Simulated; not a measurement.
# Electron bands of RuP₂

RuP₂ (space group Pnnm, No. 58), with a = 5.117 Å, b = 5.891 Å and c = 2.871 Å. The plot shows bands taken from an LDA calculation by the program (a plane-wave cutoff of 420 eV and 4 × 4 × 8 k-points). Dots are the computed points. Zero is the top of the valence band.

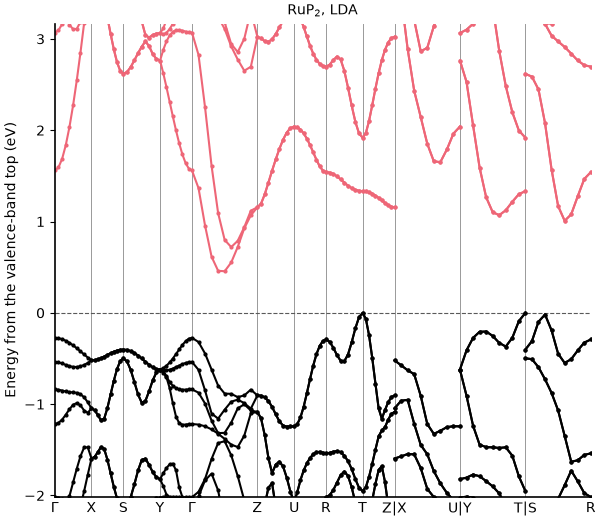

## Read from the plot

1. Where on the path is the highest filled state?
2. Where is the bottom of the conduction band?
3. Is the gap on this path direct, and how large is it?

## Answers

1. At T.
2. Between Z and Γ (about 50 % of the way from Z).
3. Indirect, 0.46 eV; the smallest vertical gap is 1.24 eV.

LDA as a rule gives too small a gap, so the measured one is probably larger. Spin–orbit coupling isn't included.

Run time: 1.3 s on 1 × NVIDIA GB200 (shared by up to 2 runs) with 24 threads of Arm Neoverse V2, shared host (SCF and bands, LDA, P2Ru, 6 atoms, k-mesh 4×4×8, cutoff 420 eV).
